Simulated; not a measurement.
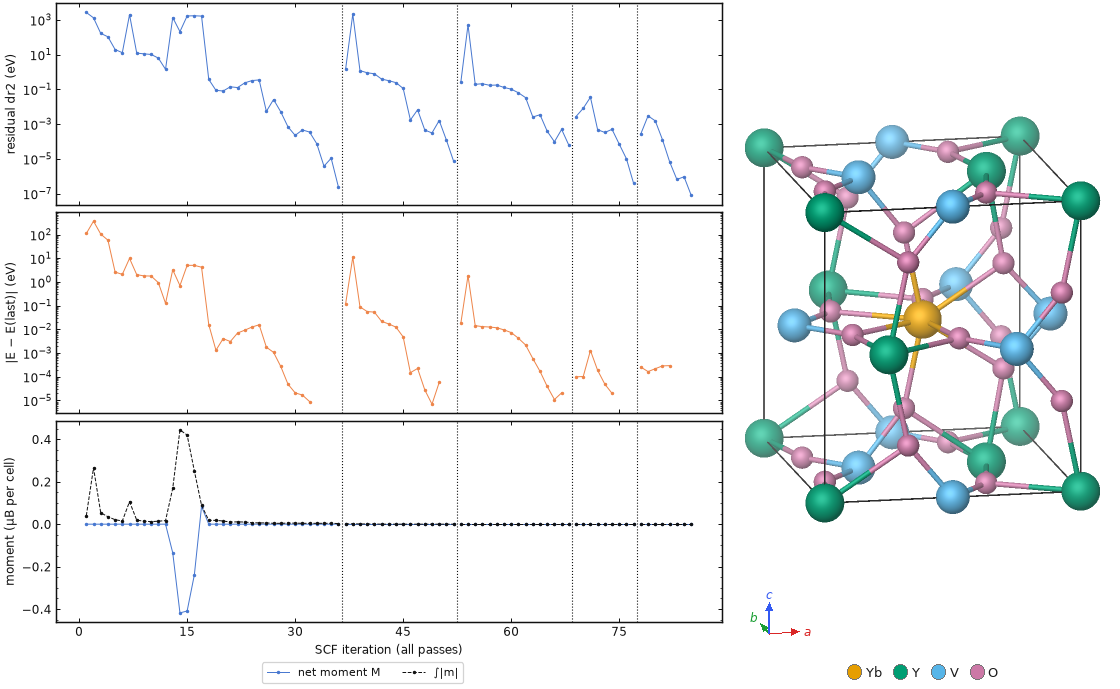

Beside the plot: the structure.

The plot shows the SCF iterations of a calculation: density residual dr2, distance of the Harris–Foulkes energy from its last value in each pass, magnetic moments. Each stretch between dotted lines is the SCF of one geometry step of a relaxation. Energy differences below 3 × 10⁻⁶ eV aren't drawn. dr2 is the charge part; the magnetisation has a residual of its own.

YbY3V4O16 (defect cell, 24 atoms in the cell, total charge −1), run with an electronic-structure code.

```
crystal:
  lattice:
    - [0.0, 0.0, 6.2393508264]
    - [7.1082148003, 0.0, 0.0]
    - [0.0, 7.1082148003, 0.0]
  atoms:
    - { symbol: Yb, position: [0.5008491396, 0.5004484722, 0.5000907137], spin: 1.0 }
    - { symbol: "Y", position: [0.0008608724, 0.0003254437, 6.57575e-05] }
    - { symbol: "Y", position: [0.2510771744, 1.000467099, 0.5000606085] }
    - { symbol: "Y", position: [0.7506399426, 0.5003289604, 7.82495e-05] }
    - { symbol: V, position: [0.0008506542, 0.5004810963, 0.5000842943] }
    - { symbol: V, position: [0.5008579277, 0.0003265976, 6.29658e-05] }
    - { symbol: V, position: [0.2507880606, 0.50031878, 1.0000835752] }
    - { symbol: V, position: [0.7509238127, 0.0004592224, 0.5000618507] }
    - { symbol: O, position: [0.0749406953, 0.6870824486, 5.54042e-05] }
    - { symbol: O, position: [0.5727705645, 0.1978753613, 0.5000303662] }
    - { symbol: O, position: [0.3265262861, 0.0003013592, 0.1846502759] }
    - { symbol: O, position: [0.8170270971, 0.5004505998, 0.681163846] }
    - { symbol: O, position: [0.8170273264, 0.5004940046, 0.3190087097] }
    - { symbol: O, position: [0.3265211688, 0.0003641142, 0.8154787623] }
    - { symbol: O, position: [0.0748836311, 0.3135887082, 0.0001119874] }
    - { symbol: O, position: [0.5728929415, 0.8029838179, 0.5000916103] }
    - { symbol: O, position: [0.4288711556, 0.5003508069, 0.1975287057] }
    - { symbol: O, position: [0.9267792725, 0.0004968129, 0.6868175196] }
    - { symbol: O, position: [0.6751567334, 0.1849272351, 0.0001033223] }
    - { symbol: O, position: [0.1847213137, 0.6815392299, 0.50010472] }
    - { symbol: O, position: [0.1846331071, 0.3193772767, 0.5000607884] }
    - { symbol: O, position: [0.6752162812, 0.8157538712, 3.93436e-05] }
    - { symbol: O, position: [0.4288795869, 0.5002929958, 0.8026395362] }
    - { symbol: O, position: [0.9268007547, 0.0004340344, 0.313319501] }
  host:
    lattice:
      - [-3.5541074002, 3.5541074002, 3.1196754132]
      - [3.5541074002, -3.5541074002, 3.1196754132]
      - [3.5541074002, 3.5541074002, -3.1196754132]
    atoms:
      - { symbol: "Y", position: [0.0, 0.0, 0.0] }
      - { symbol: "Y", position: [0.75, 0.25, 0.5] }
      - { symbol: V, position: [0.5, 0.5, 0.0] }
      - { symbol: V, position: [0.25, 0.75, 0.5] }
      - { symbol: O, position: [0.0751923972, 0.7598172647, 0.6846248674] }
      - { symbol: O, position: [0.5098172647, 0.3251923972, 0.1846248674] }
      - { symbol: O, position: [0.1405675298, 0.3251923972, 0.8153751326] }
      - { symbol: O, position: [0.0751923972, 0.3905675298, 0.3153751326] }
      - { symbol: O, position: [0.6094324702, 0.9248076028, 0.6846248674] }
      - { symbol: O, position: [0.6748076028, 0.8594324702, 0.1846248674] }
      - { symbol: O, position: [0.6748076028, 0.4901827353, 0.8153751326] }
      - { symbol: O, position: [0.2401827353, 0.9248076028, 0.3153751326] }
total_charge: -1
basis:
  ecutwfc: 420
  xc_grid: 2
kpoints:
  mp_grid: { grid: [2, 2, 2], shift: [0.5, 0.5, 0.5] }
hamiltonian:
  xc: pbesol
  hubbard: { sites: [{ species: "Y", l: d, u_eff: 4.0 }], double_counting: fll }
scf:
  occupations: { method: gaussian, width: 0.02 }
  lower_state_search: "off"
output:
  forces: true
  eigenvalues: true
magnetization:
  spin_polarized: true
relax:
  adjacent_minimum: "off"
  f_tol: 0.03
  max_steps: 40
```

Run as:
```bash
dft run input.yaml --threads 8 --pin off --max-ram 14336MiB --backend cpu --events-out ev --progress --plain --runs-dir out
```

Was self-consistency reached?

Answer. It converged, after 85 iterations in all. There are 5 passes, of 36, 16, 16, 9 and 8 iterations. In pass 1 (steps counted along the axis), the residual falls unevenly and jumps up by a factor of two or more 6 times on the way down, most sharply at step 13 (by about 3 orders of magnitude). The first pass is the longest because it starts from scratch; later ones start from the previous geometry's density. The program keeps the magnetisation out of the quasi-Newton mixer until iteration 6 and then restarts the mixer with it. The relaxation met its thresholds.

What happens to the magnetisation?

Answer. The net moment stays near 0.00 μB per cell, with excursions between −0.42 and 0.08 on the way. ∫|m| ends at 0.0 μB, so the magnetism dies out.

Run time: the run behind this (24 atoms in its input) took 71 s of wall time on 8 threads of Arm Neoverse V1, with a peak memory of 1.8 GiB. The machine was shared with other jobs. The program was a development build.
